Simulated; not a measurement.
## CH₃Cl: single-point calculation

- system: CH₃Cl
- method: RKS BLYP-D4/def2-TZVPPD

The geometry is one partner of a complex, in the basis of both. The input adds 3 ghost centres (basis functions without nuclei or electrons, not drawn) at the places of a partner molecule, so the energy is that in the basis of the pair. The geometry comes from this level: PBE0-D4/def2-TZVP.

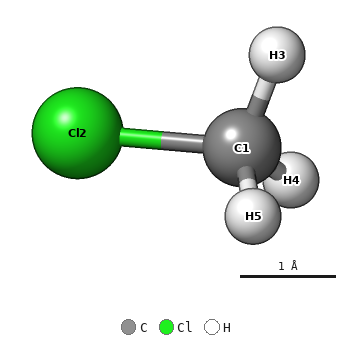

Fig. 1: The structure as given in the input (ball-and-stick view, seen at a tilt; atoms are numbered from 1 in the order of the input).

## Input file
```yaml
crystal:
  periodic: [false, false, false]
  atoms:
    - {symbol: C, position_ang: [-0.092793, 0.152158, -1.425143]}
    - {symbol: Cl, position_ang: [0.832125, -1.303025, -0.997749]}
    - {symbol: H, position_ang: [-0.306909, 0.701310, -0.510139]}
    - {symbol: H, position_ang: [-1.014634, -0.157967, -1.911085]}
    - {symbol: H, position_ang: [0.508920, 0.754699, -2.101137]}
basis:
  gaussian:
    orbitals: "def2-TZVPPD.json"
    ghost_atoms:
      - {symbol: Se, position_ang: [0.277119, 0.544321, 2.544853]}
      - {symbol: H, position_ang: [0.764584, -0.495139, 1.627579]}
      - {symbol: H, position_ang: [-0.968412, -0.196257, 2.772822]}
hamiltonian: {xc: {name: BLYP}, dispersion: d4}
```

Machine: 4 threads of Arm Neoverse V1, 23 GiB of memory available, shared host.

Run as:
```bash
dft run in.yaml --threads 4 --pin off --events-out ev --progress --plain --max-ram 9574MiB
```

## What the program printed
```
Functional definition: BLYP
  name "BLYP"
  cite "Becke, Phys. Rev. A 38, 3098 (1988) doi:10.1103/PhysRevA.38.3098"
  cite "Lee, Yang & Parr, Phys. Rev. B 37, 785 (1988) doi:10.1103/PhysRevB.37.785"
  parameter beta = 0.0042
  parameter a = 0.04918
  parameter b = 0.132
  parameter c = 0.2533
  parameter d = 0.349
  exchange = b88_x(beta = beta)
  correlation = lyp_c(a = a, b = b, c = c, d = d)
1194 factors; their error is unknown
mean field evaluation 1: about -13602.3041 eV, gradient 5.3e1 eV
mean field evaluation 2: about -13591.3032 eV, gradient 7.9e1 eV
mean field evaluation 4: about -13608.7426 eV, gradient 3.8e0 eV
mean field evaluation 8: about -13608.7708 eV, gradient 3.0e-2 eV
mean field evaluation 16: about -13608.7485 eV, gradient 1.5e-5 eV
mean field -13608.74854341 eV, -500.1122846292 hartree, gradient 1.5e-5 eV, S^2 0.000000; 0 other end points of the search recorded, 0 dependent functions left out
reference -13608.74886987 eV, -500.1122966264 hartree; 13, 13 occupied and 217, 217 virtual orbitals, 1194 factors
Total energy: -13608.86673161 eV, -500.1166279655 hartree
```

## Key numbers

```tsv
quantity	value
outcome	converged
total energy	−13608.8667 eV
mean-field energy	−13608.7489 eV
dispersion energy	−0.1179 eV
SCF solution under orbital rotations	stable
wall time	1.8 s (CPU time 6.3 s)
peak memory	0.46 GiB
```
